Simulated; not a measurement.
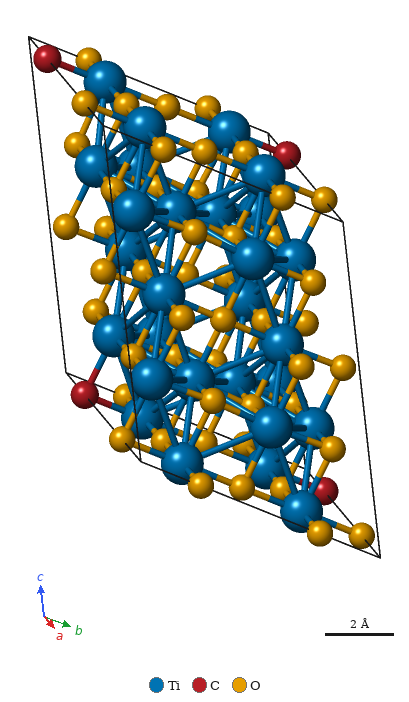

Figure 1. The input geometry (ball-and-stick view of the cell of the calculation, seen slightly off an axis). Near neighbours in the crystal (not all of them lie inside the picture): Ti has 1 C at 1.98 to 1.99 Å, 5 O at 2.08 to 2.14 Å and 8 Ti at 2.81 to 2.99 Å; Ti has 6 O at 2.02 to 2.10 Å and 8 Ti at 2.87 to 2.99 Å; C has 4 Ti at 1.98 to 1.99 Å; O has 4 Ti at 2.02 to 2.14 Å; O has 5 Ti at 2.05 to 2.10 Å.

Run report: Ti₂₄CO₃₁ (charge −1), single-point calculation (part 1 of 3)

System: Ti₂₄CO₃₁ (defect cell, 56 atoms in the cell, total charge −1).
Method: DFT PBE, scalar-relativistic, plane waves, PAW, spin-polarised.

The structure derives from a Materials Project entry.

## What the program printed
```
Engine: dft, aarch64-unknown-linux-gnu
Pseudopotentials: kind: paw
Pseudopotential: Ti, paw, valence charge 12, recommended cutoff 420 eV (normal), Ti.paw
Pseudopotential: C, paw, valence charge 4, recommended cutoff 420 eV (normal), C.paw
Pseudopotential: O, paw, valence charge 6, recommended cutoff 420 eV (normal), O.paw
Functional definition: PBE
  parameter kappa = 0.804
  parameter beta = 0.06672455060314922
  exchange = pbe_x(kappa = kappa, mu = beta*pi^2/3)
  correlation = pbe_c(beta = beta)
Crystal: 56 atoms, lattice volume = 558.475 Å³
Basis set: ecut = 420 eV, 10911 PW (Γ), exchange–correlation on 120×120×144 points (8 copies of the dense FFT grid, shifted against one another)
Bands: 296, of which v1, the nominal top of the filled ones, is band 240 counted from 1 (239 counted from 0)
Symmetry: 1 space group operations
Space group: P1 (ITA 1), of the structure as read, at distance tolerance 8.2e-5 Å
Magnetic group: BNS 1.1 (UNI 1), of the structure as read, at distance tolerance 8.2e-5 Å
k-points: 8
Non-local potential: Ti, projectors of the file, l = 0: 3, l = 1: 2, l = 2: 3, l = 3: 1
Non-local potential: C, projectors of the file, l = 0: 2, l = 1: 2, l = 2: 1
Non-local potential: O, projectors of the file, l = 0: 2, l = 1: 2, l = 2: 1
PAW form: soft (Blöchl's): semilocal exchange-correlation on the pseudo side does not see the compensation charge
PAW one-centre angular grid: Ti, 590 points (default); XC on 64 Gauss nodes
PAW one-centre angular grid: C, 110 points (default); XC on 64 Gauss nodes
PAW one-centre angular grid: O, 110 points (default); XC on 64 Gauss nodes
Initial density: superposition of atomic densities (chi_scale 0.1, normalization cell, long waves kept (reshape's long-wave potential 0.28 eV rms))
Starting moments: Σ|m| = 1 μB on 5 of 56 sites
Initial wavefunctions: pseudopotential atomic-orbital guess
Functional: x = pbe(κ = 0.804, μ = 0.2195149727645171), c = pbe(β = 0.06672455060314922)
SCF iter   1: F=—  HF=-77890.387086 eV  |F-HF|=—  |Δ(HF+E_count)|=         —  Δρ=4.19e-2 (↑3.93e-2 ↓4.19e-2)  dr2=5.26e1  dr2_m=8.18e-2  M=0.046 μB ∫|m|=0.128 μB  β_m=0.30  ethr=3.10e-3  ⟨swp⟩=5.0  Hψ=18061  notcnv=0  defer=40
Mixer restart at iter 1: flushing history
preconditioner: auto → Kerker (q_TF=auto, 2.659 Å⁻¹)  [metal: Δε(μ)=0.039 eV  Ē_g=9.472 eV  σ=0.050 eV  W_gap=0.39  n_scr=186 (ndim 8)  ℏωp=26.6 eV  f_vac=0.000  D(μ)=11.89/eV (n_scr^D=68)]
spin=Collinear: Kerker preconditioning applied to the charge; magnetization (m = ρ↑ − ρ↓) channel mixes plain (no charge-response kernel on spin).
SCF iter   2: F=—  HF=-77892.566450 eV  |F-HF|=—  |Δ(HF+E_count)|=    2.18e0  Δρ=2.42e-2 (↑2.15e-2 ↓2.42e-2)  dr2=2.87e1  dr2_m=3.76e-2  M=0.087 μB ∫|m|=0.138 μB  β_m=0.44  ethr=3.10e-3  ⟨swp⟩=2.0  Hψ=7372  notcnv=0  defer=788
SCF iter   3: F=—  HF=-77896.034943 eV  |F-HF|=—  |Δ(HF+E_count)|=    3.47e0  Δρ=1.49e-2 (↑1.37e-2 ↓1.49e-2)  dr2=1.78e1  dr2_m=9.43e-3  M=0.054 μB ∫|m|=0.091 μB  β_m=0.70  ethr=3.10e-3  ⟨swp⟩=2.6  Hψ=6668  notcnv=0  defer=788
SCF iter   4: F=—  HF=-77893.091211 eV  |F-HF|=—  |Δ(HF+E_count)|=    2.94e0  Δρ=1.80e-2 (↑1.80e-2 ↓1.80e-2)  dr2=1.11e1  dr2_m=9.44e-5  M=0.009 μB ∫|m|=0.027 μB  β_m=0.57  ethr=3.10e-3  ⟨swp⟩=2.0  Hψ=7400  notcnv=0  defer=760
SCF iter   5: F=—  HF=-77891.906239 eV  |F-HF|=—  |Δ(HF+E_count)|=    1.18e0  Δρ=6.69e-3 (↑6.44e-3 ↓6.69e-3)  dr2=1.32e0  dr2_m=6.80e-4  M=0.014 μB ∫|m|=0.029 μB  β_m=0.74  ethr=2.32e-3  ⟨swp⟩=3.0  Hψ=7032  notcnv=0  defer=652
SCF iter   6: F=—  HF=-77893.251201 eV  |F-HF|=—  |Δ(HF+E_count)|=    1.34e0  Δρ=4.71e-3 (↑4.71e-3 ↓4.70e-3)  dr2=1.05e0  dr2_m=6.27e-6  M=0.020 μB ∫|m|=0.027 μB  β_m=0.66  ethr=2.76e-4  ⟨swp⟩=3.9  Hψ=8926  notcnv=0  defer=652
SCF iter   7: F=—  HF=-77893.187244 eV  |F-HF|=—  |Δ(HF+E_count)|=   6.40e-2  Δρ=2.23e-3 (↑2.23e-3 ↓2.22e-3)  dr2=2.49e-1  dr2_m=5.57e-6  M=0.015 μB ∫|m|=0.021 μB  β_m=0.66  ethr=2.19e-4  ⟨swp⟩=2.5  Hψ=6195  notcnv=0  defer=726
SCF iter   8: F=—  HF=-77893.199107 eV  |F-HF|=—  |Δ(HF+E_count)|=   1.19e-2  Δρ=1.29e-3 (↑1.28e-3 ↓1.29e-3)  dr2=6.80e-2  dr2_m=6.40e-6  M=0.012 μB ∫|m|=0.018 μB  β_m=0.69  ethr=5.21e-5  ⟨swp⟩=2.0  Hψ=6714  notcnv=0  defer=726
SCF iter   9: F=—  HF=-77893.204035 eV  |F-HF|=—  |Δ(HF+E_count)|=   4.93e-3  Δρ=1.16e-3 (↑1.16e-3 ↓1.15e-3)  dr2=6.39e-2  dr2_m=1.61e-6  M=0.010 μB ∫|m|=0.014 μB  β_m=0.61  ethr=1.42e-5  ⟨swp⟩=2.0  Hψ=6488  notcnv=0  defer=726
SCF iter  10: F=—  HF=-77893.203127 eV  |F-HF|=—  |Δ(HF+E_count)|=   9.08e-4  Δρ=4.66e-4 (↑4.64e-4 ↓4.66e-4)  dr2=1.02e-2  dr2_m=4.06e-7  M=0.009 μB ∫|m|=0.012 μB  β_m=0.69  ethr=1.33e-5  ⟨swp⟩=2.0  Hψ=5548  notcnv=0  defer=726
SCF iter  11: F=—  HF=-77893.205028 eV  |F-HF|=—  |Δ(HF+E_count)|=   1.90e-3  Δρ=4.53e-4 (↑4.51e-4 ↓4.53e-4)  dr2=8.03e-3  dr2_m=2.18e-7  M=0.007 μB ∫|m|=0.009 μB  β_m=0.62  ethr=2.12e-6  ⟨swp⟩=2.5  Hψ=7100  notcnv=0  defer=701
SCF iter  12: F=—  HF=-77893.204889 eV  |F-HF|=—  |Δ(HF+E_count)|=   1.39e-4  Δρ=2.64e-4 (↑2.64e-4 ↓2.60e-4)  dr2=3.66e-3  dr2_m=1.85e-7  M=0.006 μB ∫|m|=0.008 μB  β_m=0.59  ethr=1.68e-6  ⟨swp⟩=1.9  Hψ=5905  notcnv=0  defer=701
SCF iter  13: F=—  HF=-77893.204902 eV  |F-HF|=—  |Δ(HF+E_count)|=   1.34e-5  Δρ=1.42e-4 (↑1.42e-4 ↓1.40e-4)  dr2=1.31e-3  dr2_m=1.16e-7  M=0.005 μB ∫|m|=0.007 μB  β_m=0.57  ethr=7.63e-7  ⟨swp⟩=1.2  Hψ=4944  notcnv=0  defer=701
SCF iter  14: F=—  HF=-77893.204914 eV  |F-HF|=—  |Δ(HF+E_count)|=   1.15e-5  Δρ=8.20e-5 (↑8.20e-5 ↓8.06e-5)  dr2=4.44e-4  dr2_m=7.27e-8  M=0.004 μB ∫|m|=0.005 μB  β_m=0.66  ethr=2.74e-7  ⟨swp⟩=2.0  Hψ=6106  notcnv=0  defer=701
SCF iter  15: F=—  HF=-77893.204936 eV  |F-HF|=—  |Δ(HF+E_count)|=   2.27e-5  Δρ=6.12e-5 (↑6.12e-5 ↓6.05e-5)  dr2=2.45e-4  dr2_m=4.77e-8  M=0.003 μB ∫|m|=0.004 μB  β_m=0.63  ethr=9.26e-8  ⟨swp⟩=2.0  Hψ=6387  notcnv=0  defer=701
SCF iter  16: F=—  HF=-77893.204918 eV  |F-HF|=—  |Δ(HF+E_count)|=   1.87e-5  Δρ=3.49e-5 (↑3.45e-5 ↓3.49e-5)  dr2=6.25e-5  dr2_m=2.80e-8  M=0.002 μB ∫|m|=0.003 μB  β_m=0.76  ethr=5.12e-8  ⟨swp⟩=2.0  Hψ=6520  notcnv=0  defer=701
SCF iter  17: F=—  HF=-77893.205884 eV  |F-HF|=—  |Δ(HF+E_count)|=   9.66e-4  Δρ=3.37e-5 (↑3.37e-5 ↓3.34e-5)  dr2=4.38e-5  dr2_m=1.38e-8  M=0.002 μB ∫|m|=0.002 μB  β_m=0.75  ethr=1.30e-8  ⟨swp⟩=2.0  Hψ=8184  notcnv=0  defer=701
SCF iter  18: F=—  HF=-77893.205887 eV  |F-HF|=—  |Δ(HF+E_count)|=   2.90e-6  Δρ=2.66e-5 (↑2.66e-5 ↓2.66e-5)  dr2=3.09e-5  dr2_m=9.57e-9  M=0.001 μB ∫|m|=0.002 μB  β_m=0.67  ethr=9.14e-9  ⟨swp⟩=2.0  Hψ=8286  notcnv=0  defer=701
SCF iter  19: F=—  HF=-77893.205887 eV  |F-HF|=—  |Δ(HF+E_count)|=   1.56e-8  Δρ=1.52e-5 (↑1.52e-5 ↓1.52e-5)  dr2=9.80e-6  dr2_m=5.56e-9  M=0.001 μB ∫|m|=0.001 μB  β_m=0.61  ethr=6.46e-9  ⟨swp⟩=2.0  Hψ=5557  notcnv=0  defer=701
SCF iter  20: F=—  HF=-77893.205886 eV  |F-HF|=—  |Δ(HF+E_count)|=   2.06e-7  Δρ=7.72e-6 (↑7.72e-6 ↓7.65e-6)  dr2=2.73e-6  dr2_m=3.51e-9  M=0.001 μB ∫|m|=0.001 μB  β_m=0.62  ethr=2.05e-9  ⟨swp⟩=2.0  Hψ=5970  notcnv=0  defer=701
SCF iter  21: F=—  HF=-77893.205887 eV  |F-HF|=—  |Δ(HF+E_count)|=   5.37e-7  Δρ=5.13e-6 (↑5.02e-6 ↓5.13e-6)  dr2=1.15e-6  dr2_m=2.21e-9  M=0.001 μB ∫|m|=0.001 μB  β_m=0.62  ethr=5.69e-10  ⟨swp⟩=2.0  Hψ=6381  notcnv=0  defer=701
SCF iter  22: F=—  HF=-77893.205887 eV  |F-HF|=—  |Δ(HF+E_count)|=   1.02e-7  Δρ=3.92e-6 (↑3.92e-6 ↓3.64e-6)  dr2=5.78e-7  dr2_m=1.51e-9  M=0.001 μB ∫|m|=0.001 μB  β_m=0.58  ethr=2.41e-10  ⟨swp⟩=2.0  Hψ=6432  notcnv=0  defer=701
SCF iter  23: F=—  HF=-77893.205887 eV  |F-HF|=—  |Δ(HF+E_count)|=   1.05e-7  Δρ=2.23e-6 (↑2.08e-6 ↓2.23e-6)  dr2=2.17e-7  dr2_m=7.77e-10  M=0.000 μB ∫|m|=0.001 μB  β_m=0.53  ethr=1.21e-10  ⟨swp⟩=2.0  Hψ=6419  notcnv=0  defer=701
SCF iter  24: F=—  HF=-77893.205887 eV  |F-HF|=—  |Δ(HF+E_count)|=   1.34e-8  Δρ=1.22e-6 (↑1.22e-6 ↓1.11e-6)  dr2=7.23e-8  dr2_m=5.67e-10  M=0.000 μB ∫|m|=0.000 μB  β_m=0.67  ethr=4.53e-11  ⟨swp⟩=2.0  Hψ=5423  notcnv=0  defer=701
SCF iter  25: F=-77893.205887 eV  HF=-77893.205887 eV  |F-HF|=4.67e-8  |Δ(HF+E_count)|=   2.59e-8  Δρ=1.23e-6 (↑1.23e-6 ↓1.21e-6)  dr2=6.01e-8  dr2_m=3.20e-10  M=0.000 μB ∫|m|=0.000 μB  ethr=1.51e-11  ⟨swp⟩=13.1  Hψ=23236  notcnv=0
SCF 1 converged in 25 iterations: F = -77893.205887 eV  dr2 = 6.01e-8
  greatest PAW one-centre occupation: 0.999 electrons in one spin orbital (limit 2), on the Ti atom at site 3 (counted from 0), in its partial waves of l = 0
```

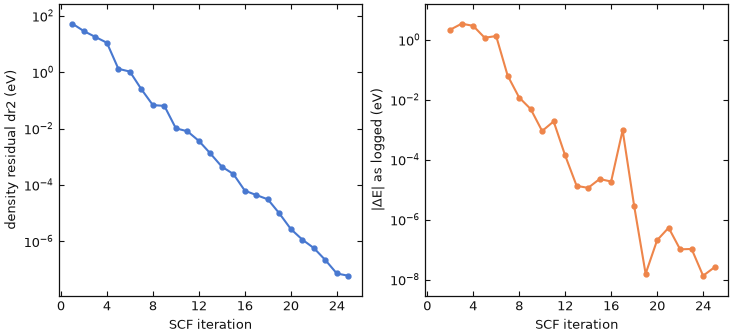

Figure 2. Convergence of the self-consistent field: density residual dr2 and size of the energy change against the SCF iteration. The residual falls at every step.

```
WARN: the starting moments were not kept: the SCF closed with an absolute magnetisation of 3.8e-4 μB, where they sum to 1 μB in size (5 sites). That is at most 0.1 of that sum. Measured as dr2_m measures the in/out step, that magnetisation stands 5.8e-9 eV from none, at or under the dr2_threshold of 1.0e-7 eV: it is no larger than a step whose dr2_m would equal this threshold. The system may hold no moment; this SCF shows only that its start led to no more than that. To try another start: raise the starting moments (crystal.atoms[].spin, magnetization.per_species, magnetization.initial_magnetization, or on a non-collinear deck that types none of these the spinor_matrix: blocks that start its atoms; where the total moment is fixed, keep their sum and leave initial_magnetization as it is; typed ones take the place of any that the run laid by itself, positive ones on a crystal's lanthanoids without a Hubbard term where scf.initial_density.shell_occupations: [] is typed) or, if the notice of its spin-set hold's release reads "site moments contracting" or "site moments show no strong build", lengthen the hold (scf.mixing.spin_hold: { on: { confirm: 4 } }). Each may lead to a state that holds a moment. A second SCF, from the converged charge density, with the starting moments and any scf.initial_density.shell_occupations laid on it anew, would have followed, and was not run: the deck does not ask for one (magnetization.retry_lost_moments is false, the default). To let it run, set magnetization.retry_lost_moments: true and run the deck again, where that key's refused combinations let it; where memory then withholds it, that run's warning says so.
SCF converged after 25 iterations
Magnetization: 0.0003 μB (239.5001 up, 239.4999 down)
Absolute magnetization: 0.0004 μB (∫|ρ↑−ρ↓|, with the PAW one-centre terms)
Spin contamination: 0.0000 ħ² per cell (⟨S²⟩ above its minimum at these occupations)
Per-site moments (μB) at R_I (Å): [(-8.730932733178238e-7, 0.8173032916638091), (1.3472450507208565e-6, 0.840991436067501), (1.320274411245733e-6, 0.8408776749230029), (-6.614416362151587e-7, 0.8349362878374972), (1.2240747029637907e-6, 0.8410378639233689), (-1.0254607823356829e-5, 0.8433977167698935), (1.8712944756948468e-5, 0.8357796853785007), (1.2021289730850816e-6, 0.8411064278081464), (2.616892890205761e-5, 0.8494030279826226), (1.610479921797686e-5, 0.8208979252437639), (9.338415780324557e-6, 0.8438284970767596), (2.593162763126834e-5, 0.8496103527119792), (1.5720641416678413e-5, 0.8212761024566436), (2.6480627017581642e-5, 0.8494863738677835), (2.6664363850569287e-5, 0.8493527181403092), (9.599680359834217e-6, 0.8438314529515945), (1.351099754334239e-6, 0.8409581786732414), (-1.003925994216364e-5, 0.843913912832665), (1.8260235813870287e-5, 0.8362539843028538), (1.4209985105324516e-6, 0.8412214805675727), (-8.197400228553983e-7, 0.8173222894345553), (1.2417598456682095e-6, 0.8411468873494035), (1.3036624619794015e-6, 0.8413449788993587), (-6.290083035533976e-7, 0.8348110653523152), (-9.927849712294609e-7, 0.8173032916638091), (-4.6212169708397027e-7, 0.840991436067501), (-4.5869348844805876e-7, 0.8408776749230029), (3.573333140036949e-7, 0.8348110653523152), (-4.6077873783574226e-7, 0.8409581786732414), (4.1504617720996174e-7, 0.8433977167698935), (6.603007567716254e-7, 0.8357796853785007), (-4.604547449611353e-7, 0.8411064278081464), (3.1045237486774165e-7, 0.8484801432830971), (4.1358740518155966e-7, 0.8471425026161356), (2.4768037139075607e-7, 0.8510464502994963), (3.062249541157305e-7, 0.8480738877133552), (4.1530279985149714e-7, 0.8469048558415273), (5.691828292616818e-7, 0.8506405819363788), (5.66214061323758e-7, 0.8505706274528407), (2.3686359159435195e-7, 0.8512982941002336), (-2.432512742029444e-7, 0.8439644786474243), (3.753193027511724e-7, 0.845471986808832), (-1.4565542453046912e-6, 0.8393183562735259), (-2.4662399717188963e-7, 0.8438284970767596), (-1.4915776081776583e-6, 0.8397643922918108), (-2.3910202144071277e-7, 0.8438521373349386), (-2.474774769200366e-7, 0.8438314529515945), (4.021360156091857e-7, 0.8459041277933967), (5.548141221242223e-7, 0.8506612682089437), (4.075115479415006e-7, 0.8470164936336916), (2.5264563760682285e-7, 0.8510475095773583), (5.600738350084567e-7, 0.8506810187263635), (4.1183585012061336e-7, 0.8473023593088723), (3.200273454917914e-7, 0.8481647319693469), (3.2267145538348946e-7, 0.8485632402574452), (2.4239336315050453e-7, 0.85137613498852)]
Free energy (F): -77893.205887 eV
Harris-Foulkes:  -77893.205887 eV  (|F-HF|=4.67e-8)
Internal energy: -77893.186967 eV  (E = F + TS)
E sigma→0 (E₀):  -77893.196427 eV
Entropy (-TS):   -0.018920 eV (-0.338 meV/atom)
Fermi energy:    14.730373 eV
```

Timing: the run behind this (56 atoms in its input) took 4.8 min (wall time) on 8 threads of Arm Neoverse N1, with a peak memory of 6.6 GiB. Launch command: `dft run input.yaml --threads 8 --pin off --max-ram 16384MiB --backend cpu --events-out ev --progress --plain --runs-dir out`. The host was shared, so the time is rough. The program was a development build.
